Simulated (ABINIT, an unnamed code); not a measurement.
# AlAs (F-43m): third-order response, part 3 of 3

Aim: Raman and infrared lines of AlAs (F-43m).

ABINIT 10.8.3; DFT LDA, scalar-relativistic, plane waves, PseudoDojo norm-conserving pseudopotentials.

So far, mean static dielectric constant: step 6 (zone-centre analysis) 12.0; step 7 (ASR 0, chneut 0) 11.9.

**8. Cross-check with the unnamed code**

A second program on the same cell, potentials, cutoff and meshes tests the implementation of the phonon response, not its convergence. Its field response is summed in its own way.

This step: DFT LDA, scalar-relativistic, plane waves, PseudoDojo norm-conserving pseudopotentials (unnamed code).

input.yaml

```yaml
crystal:
  lattice:
    - [0.0, 2.8132765451, 2.8132765451]
    - [2.8132765451, 0.0, 2.8132765451]
    - [2.8132765451, 2.8132765451, 0.0]
  atoms:
    - { symbol: Al, position: [0.0, 0.0, 0.0] }
    - { symbol: As, position: [0.25, 0.25, 0.25] }
kpoints:
  mp_grid: { grid: [8, 8, 8] }
hamiltonian:
  xc: lda
  pseudopotentials: { kind: nc, accuracy: standard }
scf:
  occupations: { method: fixed }
output:
  eigenvalues: true
basis:
  ecutwfc: 925.187
phonons:
  method: dfpt
  dielectric: true
  rigid_motions: translations
  raman: true
```

Started as:

```
$ dft run input.yaml --threads 8 --pin off --max-ram 16384MiB --backend cpu --events-out ev --progress --plain --runs-dir out
```

Log:

```text
Warning: basis.ecutwfc = 925.187 eV is below the records' recommended 1088.45545 eV, and the density's cutoff is lower with it unless basis.ecutrho_ratio is high enough to keep the records' density cutoff: compare with a run at a higher cutoff
Engine: dft, aarch64-unknown-linux-gnu
Pseudopotentials: kind: nc
Pseudopotential: Al, nc, valence charge 3, recommended cutoff 598.650497 eV (normal), Al.nc.paw (PseudoDojo's, or run here from an input of PseudoDojo's; its table is named by hamiltonian.pseudopotentials.accuracy)
Pseudopotential: As, nc, valence charge 15, recommended cutoff 1088.45545 eV (normal), As.nc.paw (PseudoDojo's, or run here from an input of PseudoDojo's; its table is named by hamiltonian.pseudopotentials.accuracy)
Functional definition: SPW92
  exchange = slater_x
  correlation = pw_c
Crystal: 2 atoms, lattice volume = 44.531 Å³
Basis set: ecut = 925.187 eV, 2741 PW (Γ), exchange–correlation on 80×80×80 points (8 copies of the dense FFT grid, shifted against one another)
Bands: 13, of which v1, the nominal top of the filled ones, is band 9 counted from 1 (8 counted from 0)
Symmetry: 24 space group operations
k-points: 95 of 512 (irreducible under 4 space group operations, time reversal used)
Non-local potential: Al, projectors of the file, l = 0: 2, l = 1: 2, l = 2: 2
Non-local potential: As, projectors of the file, l = 0: 2, l = 1: 2, l = 2: 2
Initial density: superposition of atomic densities (chi_scale 0.1, normalization cell, long waves kept (reshape's long-wave potential 0.00 eV rms))
Initial wavefunctions: pseudopotential atomic-orbital guess
Functional: x = slater, c = lda
SCF iter   1: F=—  HF=-2948.964084 eV  |F-HF|=—  |Δ(HF+E_count)|=         —  Δρ=3.91e-2  dr2=6.91e-1  ethr=3.10e-3  ⟨swp⟩=5.0  Hψ=6474  notcnv=0  defer=178
preconditioner: auto → none  [insulator: Δε(μ)=1.820 eV  Ē_g=10.198 eV  n_scr=14 (ndim 8)  ℏωp=15.7 eV  f_vac=0.000  ε∞_Penn≈3.4]
SCF iter   2: F=—  HF=-2948.774617 eV  |F-HF|=—  |Δ(HF+E_count)|=   1.89e-1  Δρ=1.64e-2  dr2=8.96e-2  ethr=3.10e-3  ⟨swp⟩=2.0  Hψ=2199  notcnv=0  defer=176
SCF iter   3: F=—  HF=-2948.754318 eV  |F-HF|=—  |Δ(HF+E_count)|=   2.03e-2  Δρ=3.99e-3  dr2=5.95e-3  ethr=4.98e-4  ⟨swp⟩=3.0  Hψ=2292  notcnv=0  defer=180
SCF iter   4: F=—  HF=-2948.752779 eV  |F-HF|=—  |Δ(HF+E_count)|=   1.54e-3  Δρ=1.02e-3  dr2=1.35e-4  ethr=3.31e-5  ⟨swp⟩=2.1  Hψ=1755  notcnv=0  defer=183
SCF iter   5: F=—  HF=-2948.752747 eV  |F-HF|=—  |Δ(HF+E_count)|=   3.13e-5  Δρ=4.75e-5  dr2=4.59e-7  ethr=7.48e-7  ⟨swp⟩=2.8  Hψ=2174  notcnv=0  defer=180
SCF iter   6: F=—  HF=-2948.752748 eV  |F-HF|=—  |Δ(HF+E_count)|=   3.44e-7  Δρ=8.36e-6  dr2=8.80e-9  ethr=2.55e-9  ⟨swp⟩=2.7  Hψ=2177  notcnv=0  defer=180
SCF iter   7: F=-2948.752748 eV  HF=-2948.752748 eV  |F-HF|=2.73e-11  |Δ(HF+E_count)|=   1.32e-9  Δρ=5.37e-7  dr2=5.64e-11  ethr=1.00e-12  ⟨swp⟩=9.8  Hψ=10126  notcnv=0
SCF 1 converged in 7 iterations: F = -2948.752748 eV  dr2 = 5.64e-11
DFPT response loops at Γ: preconditioner auto → none (the input reference at scf.mixing.eps_inf says where Resta's filter doesn't serve); β = 0.50; Broyden in place of MSR1
── the response to a field inside a basis, on 10×10×10 k-points: an SCF that follows is theirs, and a resumed run solves both again ──
Bands: 10, of which v1, the nominal top of the filled ones, is band 9 counted from 1 (8 counted from 0)
k-points: 110
Initial density: handed on by an earlier stage of this run
Initial wavefunctions: pseudopotential atomic-orbital guess (no wavefunctions were taken with the density)
Eigensolver: Dense (110 Hₖ)
SCF iter   1: F=—  HF=-2948.873487 eV  |F-HF|=—  |Δ(HF+E_count)|=         —  Δρ=5.07e-3  dr2=1.57e-3  ethr=1.00e-1
preconditioner: auto → none  [insulator: Δε(μ)=1.472 eV  Ē_g=7.724 eV  n_scr=14 (ndim 8)  ℏωp=15.7 eV  f_vac=0.002  ε∞_Penn≈5.2]
SCF iter   2: F=—  HF=-2948.872680 eV  |F-HF|=—  |Δ(HF+E_count)|=   8.07e-4  Δρ=2.08e-3  dr2=1.89e-4  ethr=8.73e-6
SCF iter   3: F=—  HF=-2948.872583 eV  |F-HF|=—  |Δ(HF+E_count)|=   9.71e-5  Δρ=3.66e-4  dr2=7.04e-6  ethr=1.05e-6
SCF iter   4: F=—  HF=-2948.872581 eV  |F-HF|=—  |Δ(HF+E_count)|=   1.96e-6  Δρ=1.05e-4  dr2=4.99e-7  ethr=3.91e-8
SCF iter   5: F=—  HF=-2948.872581 eV  |F-HF|=—  |Δ(HF+E_count)|=   1.45e-7  Δρ=7.38e-6  dr2=2.48e-9  ethr=2.77e-9
SCF iter   6: F=-2948.872581 eV  HF=-2948.872581 eV  |F-HF|=3.64e-12  |Δ(HF+E_count)|=  7.14e-11  Δρ=7.25e-7  dr2=4.55e-11  ethr=1.38e-11
SCF 1 converged in 6 iterations: F = -2948.872581 eV  dr2 = 4.55e-11
DFPT response loops at Γ: mixed as the last ones told, above
DFPT response loops at Γ: mixed as the last ones told, above
WARN: field response: ε∞ stands inside a basis, on 10×10×10 points; the force constants stand on the 8×8×8 k-mesh, whose period is 11.24 times the interband length at k = (0.0000, 0.0000, 0.0000), direct gap 1.980 eV, under 14: take them and everything formed from them as unconverged, and compare with a denser kpoints.mp_grid
SCF converged after 7 iterations
Free energy (F): -2948.752748 eV
Harris-Foulkes:  -2948.752748 eV  (|F-HF|=2.73e-11)
Internal energy: -2948.752748 eV  (E = F + TS)
E sigma→0 (E₀):  -2948.752748 eV
Fermi energy:    6.450339 eV
--- Per-component energies (eV) ---
  E_band       = -267.869022
  E_kinetic    = 2090.274670
  E_local      = -2551.868235  (includes V_loc(G=0)·N_el)
  E_nonlocal   = -1369.132676
  E_hartree    = 1013.776053
  E_xc         = -666.602280
  E_vxc        = -464.694570  (∫ρ·V_xc dr)
  E_ewald      = -1465.200280
  E_smearing   = -0.000000  (= −TS)
  E_closure    = 0.000000  (closes the sum)
  Σ components = -2948.752748   (vs F -2948.752748, Δ=0.00e0)
--- Band table (eV; the first three rows and the last of 95) ---
  k-point 0: bands = [... 5 lower, -5.5692, 6.4503, 6.4503, 6.4503, 8.4303, 10.7515, 10.7515, 10.7515]
  k-point 1: bands = [... 5 lower, -5.4139, 4.9879, 6.2867, 6.2867, 9.2003, 11.0356, 11.0356, 11.1392]
  k-point 2: bands = [... 5 lower, -4.9827, 3.0001, 5.9647, 5.9647, 9.0167, 11.3746, 11.3746, 12.8787]
  k-point 94: bands = [... 5 lower, -3.5347, 1.3070, 3.1891, 3.5561, 10.7244, 12.1168, 12.1429, 12.4736]
--- Phonons (Γ-DFPT): 2 representative perturbations + reference, on 95 of 512 k-points (Σ response iterations 6) ---
  k mesh reduced under 4 symmetry operations, with k and −k counted as one. Each operation leaves every solved perturbation unchanged. A smaller set is not considered because the run solves the response to a homogeneous field
  ASR residual: 9.073e-4 → 0.000e0 eV/Å²; symmetrization residual: 2.077e-5 eV/Å²
  ASR residual per site (eV/Å²): 1.06e-4 9.07e-4
  Γ frequencies (cm⁻¹): 0.00 0.00 0.00 358.41 358.41 358.41
  ε∞ (high-frequency dielectric tensor):
        9.399224    -0.000000    -0.000000
       -0.000000     9.399224     0.000000
       -0.000000     0.000000     9.399224
  ε⁰ (static dielectric tensor: ions relaxed, cell fixed):
       11.371134    -0.000000    -0.000000
       -0.000000    11.371134     0.000000
       -0.000000     0.000000    11.371134
  ε⁰ − ε∞ (ionic part):
        1.971911    -0.000000    -0.000000
       -0.000000     1.971911     0.000000
       -0.000000     0.000000     1.971911
  softest optical mode at Γ: 358.41 cm⁻¹; the repairs (sum rule, projections) moved no ω² at Γ by more than (2.13 cm⁻¹)²
  Born effective charges Z* (e; rows j = field, columns β = displacement):
    site 0:
         2.13249   -0.00000   -0.00000
         0.00000    2.13249    0.00000
        -0.00000    0.00000    2.13249
    site 1:
        -2.13249    0.00000    0.00000
        -0.00000   -2.13249   -0.00000
         0.00000   -0.00000   -2.13249
  Z* charge neutrality: 1.095e-3 e pre-enforcement
  solved inside a basis spanned on kpoints, on 10×10×10 k-points transformed towards the longest dipole: ε∞ is read to err by 3.0e-2, Z* by 1.7e-2 e (field_mesh: kpoints solves on kpoints); Z* is corrected for what the basis lacks
  Raman tensors (in the event stream and the table raman_tensors.tsv): an entry may err by 1.8e-2 Å², one of the second-order susceptibility by 1.6e-1 pm/V (basis, points and sum rule); their sum over the sites missed zero by 2.819e-4 Å² ahead of its enforcement
  optical modes at Γ without the LO–TO term, one row a degenerate level:
      ω (cm⁻¹)  modes    IR ((D/Å)²/amu)  static Raman (Å⁴/amu)  depolarisation
        358.41      3            15.8662               213.5533           0.750
  optical modes at Γ + LO–TO along q̂ = [1.0000, 0.0000, 0.0000]:
      ω (cm⁻¹)  modes    IR ((D/Å)²/amu)  static Raman (Å⁴/amu)  depolarisation
        358.41      2            10.5774               142.3689           0.750
        394.22      1             5.2887               176.7181           0.750
  optical modes at Γ + LO–TO along q̂ = [0.0000, 1.0000, 0.0000]:
      ω (cm⁻¹)  modes    IR ((D/Å)²/amu)  static Raman (Å⁴/amu)  depolarisation
        358.41      2            10.5774               142.3689           0.750
        394.22      1             5.2887               176.7181           0.750
  optical modes at Γ + LO–TO along q̂ = [0.0000, 0.0000, 1.0000]:
      ω (cm⁻¹)  modes    IR ((D/Å)²/amu)  static Raman (Å⁴/amu)  depolarisation
        358.41      2            10.5774               142.3689           0.750
        394.22      1             5.2887               176.7181           0.750
```

Elapsed: 52 s, on 8 threads of Arm Neoverse V2, shared host; peak memory 1.5 GiB.

This step gave:

```yaml
sum_rule_residual_before_enforcement: 9.07e-4 eV/Å²
miss_of_the_charge_sum_rule: 0.001095 e
estimated_error_of_the_dielectric_tensor: 0.02965
estimated_error_of_the_born_charges: 0.01666 e
mean_high_frequency_dielectric_constant: 9.399
largest_born_charge_in_size_third_of_the_trace: 2.132 e
mean_static_dielectric_constant: 11.37
highest_mode_moved_by_the_lo_to_term: 394.2 cm⁻¹
```

Transverse modes. Lines of the infrared spectrum (strongest = 100):

| position (cm⁻¹) | label | IR intensity ((D/Å)²/amu), degenerate modes summed, relative |
| --- | --- | --- |
| 358 | T2 | 100 |

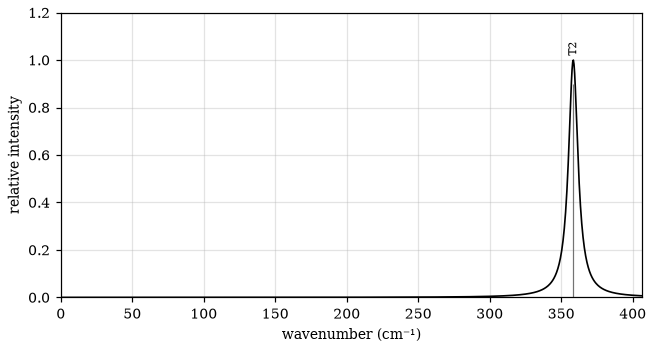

The infrared spectrum, broadened with Lorentzians of width 8 cm⁻¹; bars mark the lines.

Activity x (w_L - w)^4 (n + 1)/w, 532 nm, 300 K. Raman lines, with heights relative to the strongest:

| position (cm⁻¹) | label | Stokes intensity, strongest 100 |
| --- | --- | --- |
| 358 | T2 | 100 |

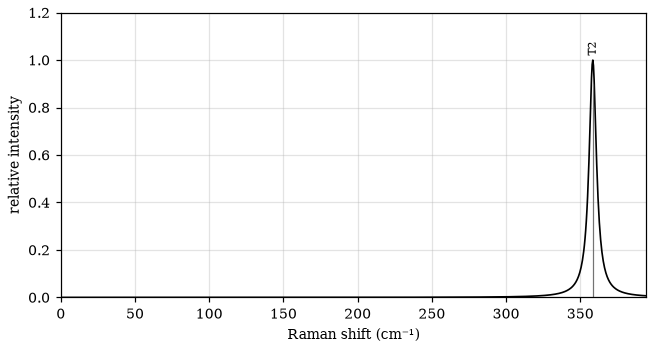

The Raman spectrum, broadened with Lorentzians of width 6 cm⁻¹; bars mark the lines.

The log warns that the force constants on this k mesh are to be taken as unconverged.

**9. Side by side: ABINIT PseudoDojo and the unnamed code, PseudoDojo**

Worked out from the results:

```yaml
root_mean_square_difference: 0 cm⁻¹
largest_difference: 0 cm⁻¹
```

Frequencies side by side, by row:

| q (reciprocal lattice) | mode | ABINIT PseudoDojo (cm⁻¹) | unnamed code, PseudoDojo (cm⁻¹) |
| --- | --- | --- | --- |
| 0 0 0 | 1 | 0 | 0 |
| 0 0 0 | 2 | 0 | 0 |
| 0 0 0 | 3 | 0 | 0 |
| 0 0 0 | 4 | 358.4 | 358.4 |
| 0 0 0 | 5 | 358.4 | 358.4 |
| 0 0 0 | 6 | 358.4 | 358.4 |

The two runs side by side. Further quantities:

| quantity | ABINIT PseudoDojo | unnamed code, PseudoDojo |
| --- | --- | --- |
| mean ε∞ | 9.949 | 9.399 |
| largest Born charge in size (e; the first before, the second after the charge sum rule) | 2.198 | 2.132 |
| summed IR intensity ((D/Å)²/amu) | 16.24 | 15.87 |
| summed Raman activity (Å⁴/amu) | 280.3 | 213.6 |

At the zone centre the largest difference (acoustic modes at Γ apart) is 0.003 % of the highest mode; the summed Raman activity differs by 31 %.

**10. Outcome**

```yaml
space_group_after_relaxation: F-43m
volume_per_atom: 22.3 Å³
highest_optical_zone_centre_mode_no_lo_to_term: 358.4 cm⁻¹
highest_mode_moved_by_the_lo_to_term_probably_not_converged_in_the_k_mesh: 393.1 cm⁻¹
mean_high_frequency_dielectric_constant_probably_not_converged_in_the_k_mesh: 9.95
largest_born_charge_in_size_third_of_the_trace_probably_not_converged_in_the_k_mesh: 2.20 e
mean_static_dielectric_constant_probably_not_converged_in_the_k_mesh: 12.0
imaginary_optical_modes_at_the_zone_centre_no_q_mesh_in_this_session: none
largest_difference_from_dft_pseudodojo: 0 cm⁻¹
```

What this shows: The largest Raman activity of AlAs (F-43m) lies at 358 cm⁻¹ and the strongest infrared line at 358 cm⁻¹ (transverse modes). At the LDA level the optical modes of AlAs (F-43m) at the zone centre (no LO-TO term) lie at 358 cm⁻¹. The base run prints -11 GPa, mostly the error of a finite basis; the relaxation, with a smoothed cutoff, had brought the cell to rest. An error of this size shows a cutoff that is short for these files. Along the directions run, the highest mode that the macroscopic field moves lies at 393 cm⁻¹. Lattice motion raises the mean dielectric constant from 9.949 to 11.97. The Born charges miss their sum rule by 0.081 e, a sign that the k mesh or the cutoff is short for the field response. The Raman intensities rest on static tensors of the transverse modes; green light lies near or above this gap, where resonance changes them. ε∞, the Born charges and what follows from them are probably not converged in the k mesh. The Lyddane-Sachs-Teller relation holds: (ωLO/ωTO)² is 1.20 and ε₀/ε∞ is 1.20. ABINIT PseudoDojo and the unnamed code, PseudoDojo agree to 0.01 cm⁻¹ (0.003 % of the highest mode compared) on all solved modes but the acoustic ones at Γ, without the LO-TO term. The highest LO mode, which hangs on the field response, is 393 against 394 cm⁻¹. The mean ε∞ is 9.949 against 9.399: the first is summed on the ground state's k mesh, while the unnamed code refines the mesh of its field response. These are harmonic frequencies at zero temperature: anharmonic shifts and linewidths and thermal expansion are left out. The unnamed code warns that the cutoff lies 15 % under the one recommended for these files; agreement at one cutoff is not convergence. The unnamed code's log warns that force constants on this k mesh are to be taken as unconverged, an error that the frequencies of both programs share.

[Host names and launcher messages were left out of these logs when they were recorded.]

[Logs are printed without paths, hosts, clocks, repeated set-up lines and the standing remarks that a program may print on its own settings, such as how far it seeks lower states.]

[Hosts, paths, dates, database ids (printed as entryN), source tags and the programs' standing remarks are cut or masked in the printed files.]
